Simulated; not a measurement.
**Ti: energy over the lattice constants a and c**

How does the energy of Ti (P6/mmm, No. 191; 3 atoms in the cell) change over two coordinates at once? A grid of runs gives the map.

Method: DFT PBEsol, scalar-relativistic, plane waves, PAW.

73 further runs of the same task are left out: 73 set aside as unsound or not needed. Runs told in other sessions of the task aren't counted.

## 1. The starting structure

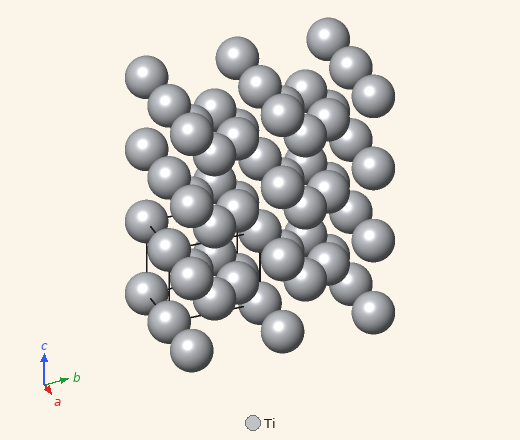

Start, viewed slightly off an axis; titanium light grey. 2×2×3 cells are drawn. Atoms on the faces are drawn again on the opposite ones.

Coordinates:

```
CELL_PARAMETERS angstrom
4.56737 0.00000 0.00000
-2.28369 3.95546 0.00000
0.00000 0.00000 2.82624
ATOMIC_POSITIONS crystal
Ti 0.00000 0.00000 0.00000
Ti 0.33333 0.66667 0.50000
Ti 0.66667 0.33333 0.50000
```

Source of the structure: the Materials Project (structure only).

## 2. Probe: one point at the start

input.yaml reads:

```yaml
crystal:
  lattice:
    - [4.5673748306, 0.0, 0.0]
    - [-2.2836874153, 3.9554626319, 0.0]
    - [0.0, 0.0, 2.82624427]
  atoms:
    - { symbol: Ti, position: [0.0, 0.0, 0.0] }
    - { symbol: Ti, position: [0.33333333, 0.66666667, 0.5] }
    - { symbol: Ti, position: [0.66666667, 0.33333333, 0.5] }
basis:
  ecutwfc: 520.0
kpoints:
  mp_grid: { grid: [6, 6, 6] }
hamiltonian:
  xc: pbesol
  pseudopotentials: { kind: paw, paw: { folder: soft_1 } }
scf:
  occupations: { method: gaussian, width: 0.1 }
output:
  forces: true
  stress: true
  eigenvalues: true
```

On the command line:

```sh
$ dft run input.yaml --threads 2 --pin off --max-ram 4096MiB --backend cpu --events-out ev --progress --plain --runs-dir out
```

What it wrote (excerpt; [...] marks lines left out):

```text
[...]
SCF converged after 8 iterations
Free energy (F): -7421.735641 eV
[...]
E sigma→0 (E₀):  -7421.728435 eV
Entropy (-TS):   -0.014411 eV (-4.804 meV/atom)
Fermi energy:    13.330216 eV
[...]
--- Forces (eV/Å), atoms counted from 1 ---
  atom   1  Ti     0.00000000    -0.00000000     0.00000000
  atom   2  Ti     0.00000000     0.00000000     0.00000000
  atom   3  Ti    -0.00000000    -0.00000000     0.00000000
[...]
--- Stress (GPa, compression-positive) ---
       -3.657059       0.000000       0.000000
        0.000000      -3.657059       0.000000
        0.000000       0.000000      -3.557343
  P = ⅓ Tr σ = -3.6238 GPa (-36.238 kbar)
--- Band table (eV; the first three rows and the last of 28) ---
  k-point 0: bands = ["-43.2574", "-42.9905", "-42.8193", "-19.6907", "-19.6907", "-19.5826", "-19.5826", "-19.2967", "-19.0922", "-19.0081", "-18.9687", "-18.9687", "7.2654", "11.3868", "12.6446", "12.6446", "12.7452", "12.7452", "13.3261", "14.0313", "14.6545", "14.6545"]
[...]
```

Wall time 0.77 s (2 threads of Intel Xeon 6975P-C (Granite Rapids), shared host); peak memory 0.38 GiB.

The probe gives pressure -3.6 GPa, largest force 0.00 eV/Å, gap on this mesh none (metal). The gap decides the next run's mesh: 12×12×14 points.

## 3. Relaxing cell and atoms

input.yaml: that of step 2 with these lines changed.

```diff
@@ -12,3 +12,3 @@
 kpoints:
-  mp_grid: { grid: [6, 6, 6] }
+  mp_grid: { grid: [12, 12, 14] }
 hamiltonian:
@@ -22 +22,6 @@
   eigenvalues: true
+relax:
+  adjacent_minimum: "off"
+  f_tol: 0.005
+  max_steps: 80
+  cell: { stress_tol: 0.05 }
```

On the command line:

```sh
$ dft run input.yaml --threads 2 --pin off --max-ram 4096MiB --backend cpu --events-out ev --progress --plain --runs-dir out
```

What it wrote:

```text
Warning: <dir> the record states the generating functional pbe (its physics header spells it `PBE`), which answers neither for hamiltonian.xc's functional nor for the pbesol family's — results may be inconsistent (PPs are generated against a specific XC)
Warning: RAYON_NUM_THREADS=2 ignored (pool sized by the plan → 2); use --threads N
Engine: dft, x86_64-unknown-linux-gnu
Pseudopotentials: kind: paw
Pseudopotential: Ti, paw, valence charge 12, recommended cutoff 420 eV (normal), <dir>
Functional definition: PBEsol
  exchange = pbesol_x
  correlation = pbesol_c
Crystal: 3 atoms, lattice volume = 51.059 Å³
Basis set: ecut = 520 eV, 1385 PW (Γ), exchange–correlation on 72×72×48 points (8 copies of the dense FFT grid, shifted against one another)
Bands: 22, of which v1, the nominal top of the filled ones, is band 18 counted from 1 (17 counted from 0)
Symmetry: 24 space group operations
Space group: P6/mmm (ITA 191), of the structure as read, at distance tolerance 3.7e-5 Å
k-points: 152 of 2016
Non-local potential: Ti, projectors of the file, l = 0: 3, l = 1: 2, l = 2: 3, l = 3: 1
PAW form: soft (Blöchl's): semilocal exchange-correlation on the pseudo side does not see the compensation charge
PAW frozen core: Ti, regenerated for the run's functional, and the local potential with it (the file was generated under x = pbe(κ = 0.804, μ = 0.2195149727645171), c = pbe(β = 0.06672455060314922))
PAW one-centre angular grid: Ti, 590 points (default); XC on 64 Gauss nodes
Initial density: superposition of atomic densities (chi_scale 0.1, normalization cell)
Initial wavefunctions: pseudopotential atomic-orbital guess
Functional: x = pbesol(κ = 0.804, μ = 0.12345679012345678), c = pbesol(β = 0.046)
SCF iter   1: F=—  HF=-7422.517327 eV  |F-HF|=—  |Δ(HF+E_count)|=         —  Δρ=6.65e-2  dr2=2.52e0  ethr=3.10e-3  ⟨swp⟩=3.1  Hψ=11638  notcnv=0
preconditioner: auto → none  [metal: Δε(μ)=0.018 eV  Ē_g=2.770 eV  σ=0.100 eV  W_gap=0.10  n_scr=8 (ndim 8)  ℏωp=18.0 eV  f_vac=0.000  D(μ)=1.64/eV (n_scr^D=8)  sad-step TF]
SCF iter   2: F=—  HF=-7421.921286 eV  |F-HF|=—  |Δ(HF+E_count)|=   5.96e-1  Δρ=3.30e-2  dr2=7.03e-1  ethr=3.10e-3  ⟨swp⟩=2.2  Hψ=6223  notcnv=0
SCF iter   3: F=—  HF=-7421.733188 eV  |F-HF|=—  |Δ(HF+E_count)|=   1.88e-1  Δρ=4.47e-3  dr2=1.57e-2  ethr=1.95e-3  ⟨swp⟩=2.1  Hψ=4860  notcnv=0
SCF iter   4: F=—  HF=-7421.733762 eV  |F-HF|=—  |Δ(HF+E_count)|=   5.74e-4  Δρ=1.06e-3  dr2=7.01e-4  ethr=4.35e-5  ⟨swp⟩=2.0  Hψ=4855  notcnv=0
SCF iter   5: F=—  HF=-7421.733810 eV  |F-HF|=—  |Δ(HF+E_count)|=   4.80e-5  Δρ=2.87e-4  dr2=5.75e-5  ethr=1.95e-6  ⟨swp⟩=2.0  Hψ=4268  notcnv=0
SCF iter   6: F=—  HF=-7421.733799 eV  |F-HF|=—  |Δ(HF+E_count)|=   1.14e-5  Δρ=1.05e-4  dr2=1.04e-5  ethr=1.60e-7  ⟨swp⟩=2.0  Hψ=5103  notcnv=0
SCF iter   7: F=—  HF=-7421.733799 eV  |F-HF|=—  |Δ(HF+E_count)|=   2.26e-7  Δρ=1.72e-5  dr2=1.87e-7  ethr=2.88e-8  ⟨swp⟩=1.5  Hψ=3439  notcnv=0
SCF iter   8: F=-7421.733799 eV  HF=-7421.733799 eV  |F-HF|=9.16e-9  |Δ(HF+E_count)|=   5.25e-9  Δρ=4.62e-6  dr2=1.14e-8  ethr=2.78e-10  ⟨swp⟩=4.1  Hψ=10430  notcnv=0
the search or the solves at the SCF's close seem to have found levels that the self-consistency loop had missed (the run counts 1). By its estimate they hold under 1e-12 electrons; where the run keeps them, the occupations were computed again with them
SCF 1 converged in 8 iterations: F = -7421.733799 eV  dr2 = 1.14e-8
relax step   1: F+E_penalty+E_count = -7421.73379863 eV  Δ(F+E_penalty+E_count) = +0.000e0 eV  max|allowed force component| = 1.480e-16 eV/Å  Δτ_max = 0.0000 Å  P = -3.753 GPa  Ω = 51.059 Å³  (8 SCF iters, dr2 threshold 1.00e-7 eV, accepted)
Crystal: 3 atoms, lattice volume = 47.989 Å³
Basis set: ecut = 520 eV, 1301 PW (Γ), exchange–correlation on 72×72×48 points (8 copies of the dense FFT grid, shifted against one another)
Initial density: handed on by an earlier stage of this run
Initial wavefunctions: those handed on with the density
iter 1 solved again at ethr=2.52e-5 eV; its pass at ethr=3.10e-3 eV (dr2=9.08e-3 eV) is discarded
SCF iter   1: F=—  HF=-7421.737680 eV  |F-HF|=—  |Δ(HF+E_count)|=         —  Δρ=3.57e-3  dr2=9.17e-3  ethr=2.52e-5  ⟨swp⟩=1.0  Hψ=19646  notcnv=0
preconditioner: auto → none  [metal: Δε(μ)=0.034 eV  Ē_g=2.598 eV  σ=0.100 eV  W_gap=0.19  n_scr=8 (ndim 8)  ℏωp=18.6 eV  f_vac=0.000  D(μ)=2.57/eV (n_scr^D=26)]
SCF iter   2: F=—  HF=-7421.737036 eV  |F-HF|=—  |Δ(HF+E_count)|=   6.44e-4  Δρ=1.26e-3  dr2=7.19e-4  ethr=2.52e-5  ⟨swp⟩=2.0  Hψ=4137  notcnv=0
SCF iter   3: F=—  HF=-7421.737277 eV  |F-HF|=—  |Δ(HF+E_count)|=   2.41e-4  Δρ=2.93e-4  dr2=3.16e-5  ethr=2.00e-6  ⟨swp⟩=2.0  Hψ=3829  notcnv=0
SCF iter   4: F=—  HF=-7421.737309 eV  |F-HF|=—  |Δ(HF+E_count)|=   3.19e-5  Δρ=5.67e-5  dr2=1.53e-6  ethr=8.77e-8  ⟨swp⟩=2.0  Hψ=4290  notcnv=0
iter 5 did not close the SCF: its close was put off for the readings that it lacked (scf_convergence_deferred on its scf_iter line)
SCF iter   5: F=-7421.737309 eV  HF=-7421.737309 eV  |F-HF|=1.40e-7  |Δ(HF+E_count)|=   4.47e-7  Δρ=1.34e-5  dr2=1.68e-7  ethr=4.24e-9  ⟨swp⟩=2.0  Hψ=4037  notcnv=0
SCF iter   6: F=-7421.737309 eV  HF=-7421.737309 eV  |F-HF|=3.55e-9  |Δ(HF+E_count)|=   2.37e-8  Δρ=2.54e-6  dr2=3.77e-9  ethr=4.66e-10  ⟨swp⟩=2.4  Hψ=11302  notcnv=0
SCF 2 converged in 6 iterations: F = -7421.737309 eV  dr2 = 3.77e-9
relax step   2: F+E_penalty+E_count = -7421.73730897 eV  Δ(F+E_penalty+E_count) = -3.510e-3 eV  max|allowed force component| = 2.591e-16 eV/Å  Δτ_max = 0.0000 Å  P = +3.698 GPa  Ω = 47.989 Å³  energy of the carried Pulay correction = +5.433e-4 eV  (6 SCF iters, dr2 threshold 3.00e-7 eV, accepted)
Crystal: 3 atoms, lattice volume = 49.463 Å³
Basis set: ecut = 520 eV, 1349 PW (Γ), exchange–correlation on 72×72×48 points (8 copies of the dense FFT grid, shifted against one another)
iter 1 solved again at ethr=4.96e-6 eV; its pass at ethr=3.10e-3 eV (dr2=1.79e-3 eV) is discarded
SCF iter   1: F=—  HF=-7421.754106 eV  |F-HF|=—  |Δ(HF+E_count)|=         —  Δρ=1.62e-3  dr2=1.81e-3  ethr=4.96e-6  ⟨swp⟩=1.1  Hψ=19889  notcnv=0
preconditioner: auto → none  [metal: Δε(μ)=0.026 eV  Ē_g=2.517 eV  σ=0.100 eV  W_gap=0.14  n_scr=8 (ndim 8)  ℏωp=18.3 eV  f_vac=0.000  D(μ)=2.74/eV (n_scr^D=26)]
SCF iter   2: F=—  HF=-7421.753989 eV  |F-HF|=—  |Δ(HF+E_count)|=   1.17e-4  Δρ=5.97e-4  dr2=1.46e-4  ethr=4.96e-6  ⟨swp⟩=2.0  Hψ=4168  notcnv=0
SCF iter   3: F=—  HF=-7421.754048 eV  |F-HF|=—  |Δ(HF+E_count)|=   5.90e-5  Δρ=1.42e-4  dr2=8.10e-6  ethr=4.07e-7  ⟨swp⟩=2.1  Hψ=3896  notcnv=0
SCF iter   4: F=—  HF=-7421.754058 eV  |F-HF|=—  |Δ(HF+E_count)|=   9.43e-6  Δρ=2.54e-5  dr2=3.01e-7  ethr=2.25e-8  ⟨swp⟩=2.0  Hψ=4290  notcnv=0
iter 5 did not close the SCF: its close was put off for the readings that it lacked (scf_convergence_deferred on its scf_iter line)
SCF iter   5: F=-7421.754058 eV  HF=-7421.754058 eV  |F-HF|=1.42e-8  |Δ(HF+E_count)|=   8.07e-8  Δρ=4.45e-6  dr2=1.74e-8  ethr=8.36e-10  ⟨swp⟩=2.0  Hψ=4099  notcnv=0
SCF iter   6: F=-7421.754058 eV  HF=-7421.754058 eV  |F-HF|=1.14e-9  |Δ(HF+E_count)|=   3.29e-9  Δρ=1.18e-6  dr2=1.28e-9  ethr=4.84e-11  ⟨swp⟩=1.6  Hψ=8677  notcnv=0
the search or the solves at the SCF's close seem to have found levels that the self-consistency loop had missed (the run counts 1). By its estimate they hold under 1e-12 electrons; where the run keeps them, the occupations were computed again with them
SCF 3 converged in 6 iterations: F = -7421.754058 eV  dr2 = 1.28e-9
relax step   3: F+E_penalty+E_count = -7421.75405793 eV  Δ(F+E_penalty+E_count) = -1.675e-2 eV  max|allowed force component| = 2.961e-16 eV/Å  Δτ_max = 0.0000 Å  P = -0.163 GPa  Ω = 49.463 Å³  energy of the carried Pulay correction = +2.792e-4 eV  (6 SCF iters, dr2 threshold 3.00e-7 eV, accepted)
Crystal: 3 atoms, lattice volume = 49.400 Å³
iter 1 solved again at ethr=5.01e-8 eV; its pass at ethr=3.10e-3 eV (dr2=1.80e-5 eV) is discarded
SCF iter   1: F=—  HF=-7421.754132 eV  |F-HF|=—  |Δ(HF+E_count)|=         —  Δρ=1.44e-4  dr2=1.90e-5  ethr=5.01e-8  ⟨swp⟩=2.0  Hψ=19277  notcnv=0
preconditioner: auto → none  [metal: Δε(μ)=0.026 eV  Ē_g=2.526 eV  σ=0.100 eV  W_gap=0.14  n_scr=8 (ndim 8)  ℏωp=18.3 eV  f_vac=0.000  D(μ)=2.68/eV (n_scr^D=26)]
SCF iter   2: F=—  HF=-7421.754127 eV  |F-HF|=—  |Δ(HF+E_count)|=   4.33e-6  Δρ=4.49e-5  dr2=1.29e-6  ethr=5.01e-8  ⟨swp⟩=2.0  Hψ=3741  notcnv=0
iter 3 did not close the SCF: its close was put off for the readings that it lacked (scf_convergence_deferred on its scf_iter line)
SCF iter   3: F=-7421.754127 eV  HF=-7421.754127 eV  |F-HF|=5.31e-8  |Δ(HF+E_count)|=   6.77e-9  Δρ=1.10e-5  dr2=7.99e-8  ethr=3.59e-9  ⟨swp⟩=2.0  Hψ=3785  notcnv=0
iter 4 did not close the SCF: its close was put off for the readings that it lacked (scf_convergence_deferred on its scf_iter line)
SCF iter   4: F=-7421.754127 eV  HF=-7421.754127 eV  |F-HF|=2.15e-10  |Δ(HF+E_count)|=   6.69e-9  Δρ=3.15e-6  dr2=2.93e-9  ethr=2.22e-10  ⟨swp⟩=2.2  Hψ=4668  notcnv=0
iter 5 did not close the SCF: its close was put off for the readings that it lacked (scf_convergence_deferred on its scf_iter line)
SCF iter   5: F=-7421.754127 eV  HF=-7421.754127 eV  |F-HF|=1.04e-10  |Δ(HF+E_count)|=  4.50e-10  Δρ=4.47e-7  dr2=1.29e-10  ethr=8.15e-12  ⟨swp⟩=2.1  Hψ=5384  notcnv=0
SCF iter   6: F=-7421.754127 eV  HF=-7421.754127 eV  |F-HF|=2.73e-12  |Δ(HF+E_count)|=  1.91e-11  Δρ=5.90e-8  dr2=3.52e-12  ethr=1.00e-12  ⟨swp⟩=1.0  Hψ=7338  notcnv=0
SCF 4 converged in 6 iterations: F = -7421.754127 eV  dr2 = 3.52e-12
relax step   4: F+E_penalty+E_count = -7421.75412731 eV  Δ(F+E_penalty+E_count) = -6.937e-5 eV  max|allowed force component| = 7.401e-17 eV/Å  Δτ_max = 0.0000 Å  P = -0.014 GPa  Ω = 49.400 Å³  energy of the carried Pulay correction = +2.906e-4 eV  (6 SCF iters, dr2 threshold 1.38e-7 eV, accepted)
Initial wavefunctions: pseudopotential atomic-orbital guess (no wavefunctions were taken with the density)
iter 1 solved again at ethr=2.06e-8 eV; its pass at ethr=3.10e-3 eV (dr2=7.41e-6 eV) is discarded
SCF iter   1: F=—  HF=-7421.753858 eV  |F-HF|=—  |Δ(HF+E_count)|=         —  Δρ=2.20e-5  dr2=1.97e-8  ethr=2.06e-8  ⟨swp⟩=3.0  Hψ=20501  notcnv=0
preconditioner: auto → none  [metal: Δε(μ)=0.026 eV  Ē_g=2.526 eV  σ=0.100 eV  W_gap=0.15  n_scr=8 (ndim 8)  ℏωp=18.3 eV  f_vac=0.000  D(μ)=2.69/eV (n_scr^D=26)]
SCF iter   2: F=—  HF=-7421.753856 eV  |F-HF|=—  |Δ(HF+E_count)|=   1.86e-6  Δρ=1.11e-5  dr2=5.04e-9  ethr=5.47e-11  ⟨swp⟩=2.4  Hψ=5999  notcnv=0
SCF iter   3: F=—  HF=-7421.753856 eV  |F-HF|=—  |Δ(HF+E_count)|=   1.76e-8  Δρ=5.22e-7  dr2=1.37e-10  ethr=1.40e-11  ⟨swp⟩=3.0  Hψ=6188  notcnv=0
iter 4 did not close the SCF: its close was put off for the readings that it lacked (scf_convergence_deferred on its scf_iter line)
SCF iter   4: F=-7421.753856 eV  HF=-7421.753856 eV  |F-HF|=2.73e-12  |Δ(HF+E_count)|=  2.73e-11  Δρ=1.56e-7  dr2=4.94e-12  ethr=1.00e-12  ⟨swp⟩=2.1  Hψ=4256  notcnv=0
iter 5 did not close the SCF: its close was put off for the readings that it lacked (scf_convergence_deferred on its scf_iter line)
SCF iter   5: F=-7421.753856 eV  HF=-7421.753856 eV  |F-HF|=1.82e-12  |Δ(HF+E_count)|=  4.55e-12  Δρ=2.80e-8  dr2=3.16e-13  ethr=1.00e-12  ⟨swp⟩=1.0  Hψ=3344  notcnv=0
iter 6 did not close the SCF: its close was put off for the readings that it lacked (scf_convergence_deferred on its scf_iter line)
SCF iter   6: F=-7421.753856 eV  HF=-7421.753856 eV  |F-HF|=0.00e0  |Δ(HF+E_count)|=  1.82e-12  Δρ=4.97e-9  dr2=6.05e-15  ethr=1.00e-12  ⟨swp⟩=1.0  Hψ=3344  notcnv=0
iter 7 did not close the SCF: its close was put off for the readings that it lacked (scf_convergence_deferred on its scf_iter line)
SCF iter   7: F=-7421.753856 eV  HF=-7421.753856 eV  |F-HF|=9.09e-13  |Δ(HF+E_count)|=  2.73e-12  Δρ=1.53e-9  dr2=1.33e-15  ethr=1.00e-12  ⟨swp⟩=1.0  Hψ=3344  notcnv=0
SCF iter   8: F=-7421.753856 eV  HF=-7421.753856 eV  |F-HF|=9.09e-13  |Δ(HF+E_count)|=  2.73e-12  Δρ=3.86e-10  dr2=1.67e-17  ethr=1.00e-12  ⟨swp⟩=1.1  Hψ=7313  notcnv=0
SCF 5 converged in 8 iterations: F = -7421.753856 eV  dr2 = 1.67e-17
relax step   5: F+E_penalty+E_count = -7421.75385613 eV  Δ(F+E_penalty+E_count) = +2.712e-4 eV  max|allowed force component| = 1.727e-16 eV/Å  Δτ_max = 0.0000 Å  P = -0.018 GPa  Ω = 49.400 Å³  stress off target by 4.37e-2 GPa  SCF on the basis re-selected at this cell (its energy is not comparable with the rows above)  (8 SCF iters)
basis re-selected at this cell: Δ(F+E_penalty+E_count) = +2.712e-4 eV, ΔP = -0.004 GPa vs the last step (what re-selecting the basis moved, of the pressure what is left beyond the Pulay correction that the steps carried, after the strain that the cell walked since its last selection, with what the two solves' SCF thresholds leave and, on support functions, any second-order correction that the steps lacked; it is no measure of the basis error at this ecutwfc). This SCF's stress stands 4.37e-2 GPa from its target on what of the cell is left free (relax.cell.stress_tol is 5.00e-2 GPa) and its largest allowed force component is 1.73e-16 eV/Å (relax.f_tol is 5.00e-3 eV/Å): within both
SCF converged after 8 iterations
Free energy (F): -7421.753856 eV
Harris-Foulkes:  -7421.753856 eV  (|F-HF|=9.09e-13)
Internal energy: -7421.740415 eV  (E = F + TS)
E sigma→0 (E₀):  -7421.747136 eV
Entropy (-TS):   -0.013441 eV (-4.480 meV/atom)
Fermi energy:    13.891639 eV
--- Per-component energies (eV) ---
  E_band       = -445.857535
  E_kinetic    = 846.298357
  E_local      = -2541.838285  (includes V_loc(G=0)·N_el)
  E_nonlocal   = 186.390516
  E_hartree    = 1010.771224
  E_xc         = -346.576432
  E_vxc        = -436.067505  (∫ρ·V_xc dr)
  E_paw        = -3052.568809  (= ΣΔE_a)
  E_vpaw       = -522.182981  (= ΣTr[D̂ρ^β])
  E_aug_tail   = -0.000084  (compensation charges beyond the density's cutoff)
  E_ewald      = -3524.635055
  E_core_change = 0.418154  (= ΣΔE_core)
  E_smearing   = -0.013441  (= −TS)
  E_closure    = 0.000000  (closes the sum)
  Σ components = -7421.753856   (vs F -7421.753856, Δ=0.00e0)
--- Forces (eV/Å), atoms counted from 1 ---
  atom   1  Ti    -0.00000000     0.00000000     0.00000000
  atom   2  Ti     0.00000000    -0.00000000     0.00000000
  atom   3  Ti     0.00000000     0.00000000     0.00000000
  max |Σ_I F_I| component: 3.70e-17 eV/Å
--- Stress (GPa, compression-positive) ---
       -0.043681       0.000000      -0.000000
        0.000000      -0.043681      -0.000000
       -0.000000      -0.000000       0.032078
  P = ⅓ Tr σ = -0.0184 GPa (-0.184 kbar)
--- Band table (eV; the first three rows and the last of 152) ---
  k-point 0: bands = ["-42.6458", "-42.3816", "-42.1907", "-19.0951", "-19.0951", "-19.0118", "-19.0118", "-18.6713", "-18.4526", "-18.3625", "-18.3286", "-18.3286", "7.7308", "11.8315", "13.1749", "13.1749", "13.2738", "13.2738", "13.8833", "14.6030", "15.2373", "15.2373"]
  k-point 1: bands = ["-42.6417", "-42.3792", "-42.1877", "-19.0894", "-19.0894", "-19.0083", "-19.0083", "-18.6951", "-18.4817", "-18.3866", "-18.3292", "-18.3292", "7.8507", "11.9282", "13.0896", "13.0896", "13.2128", "13.2128", "14.0431", "14.7066", "15.1922", "15.1922"]
  k-point 2: bands = ["-42.6303", "-42.3727", "-42.1792", "-19.0733", "-19.0733", "-18.9984", "-18.9984", "-18.7612", "-18.5629", "-18.4535", "-18.3310", "-18.3310", "8.2005", "12.1890", "12.8562", "12.8562", "13.0467", "13.0467", "14.5096", "15.0143", "15.1304", "15.1304"]
  k-point 151: bands = ["-42.5609", "-42.2331", "-42.2331", "-19.2869", "-19.1068", "-19.1068", "-18.8535", "-18.8047", "-18.8047", "-18.6457", "-18.6457", "-18.2594", "11.1237", "12.4260", "12.4260", "12.7419", "12.7419", "12.8867", "14.5662", "14.5662", "14.6993", "14.6993"]
--- Relaxed structure (4 steps of the walk, 4 accepted, 1 SCFs on fresh bases) ---
  F+E_penalty+E_count = -7421.75385613 eV   max|allowed force component| = 1.727e-16 eV/Å   (the final SCF, on the basis selected at the relaxed cell)
  cell:  # Å, volume = 49.3999 Å³
    - [4.514916975607617, 0.0, 0.0]
    - [-2.2574584878038086, 3.9100327968538036, 0.0]
    - [0.0, 0.0, 2.7983103215792773]
  atoms:
    - { symbol: Ti, position: [-1.26522585945359e-35, -1.1834468332948294e-35, 0.0] }
    - { symbol: Ti, position: [0.3333333333333333, 0.6666666666666666, 0.49999999999999994] }
    - { symbol: Ti, position: [0.6666666666666666, 0.3333333333333333, 0.49999999999999994] }
```

It took 16 s on 2 threads of Intel Xeon 6975P-C (Granite Rapids), shared host; peak memory 0.56 GiB.

Step by step:

```csv
step,E - E(step 1) (eV/cell),largest force component (eV/Å),pressure (GPa),volume (Å³)
1,0.0000,0.0000,-3.75,51.06
2,-0.0035,0.0000,3.70,47.99
3,-0.0203,0.0000,-0.16,49.46
4,-0.0203,0.0000,-0.01,49.40
5,-0.0201,0.0000,-0.02,49.40
```

Step 1 is the start. Step 5 repeats the geometry before it on a plane-wave basis chosen anew for that cell, so its energy need not be comparable with the rows above.

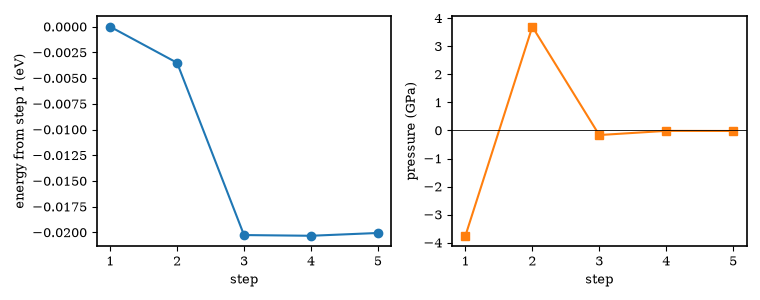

Energy and pressure along the relaxation.

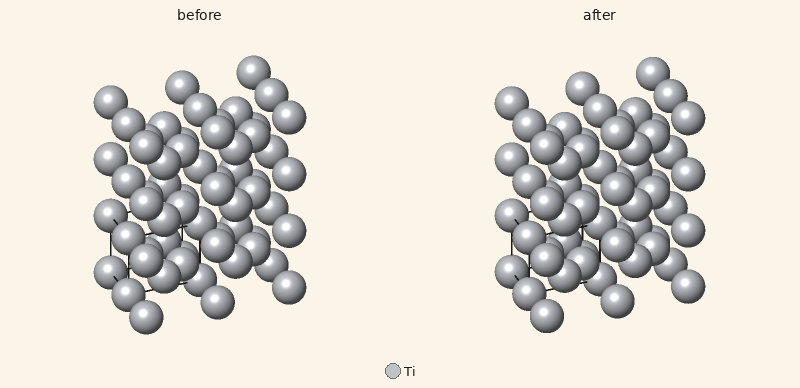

Before and after, at one scale. The change is too small to see at this scale.

|  | before | after | change |
| --- | --- | --- | --- |
| a (Å) | 4.567 | 4.515 | -1.1 % |
| b (Å) | 4.567 | 4.515 | -1.1 % |
| c (Å) | 2.826 | 2.798 | -1.0 % |
| volume (Å³/atom) | 17.02 | 16.47 | -3.2 % |
| shortest distance (Å) | 2.637 | 2.607 | -1.1 % |
| space group (0.01 Å) | P6/mmm | P6/mmm | same |

The run keeps the 24 symmetry operations of the start, so it could not have lowered the symmetry.

(Part 1 of 3 ends here.)
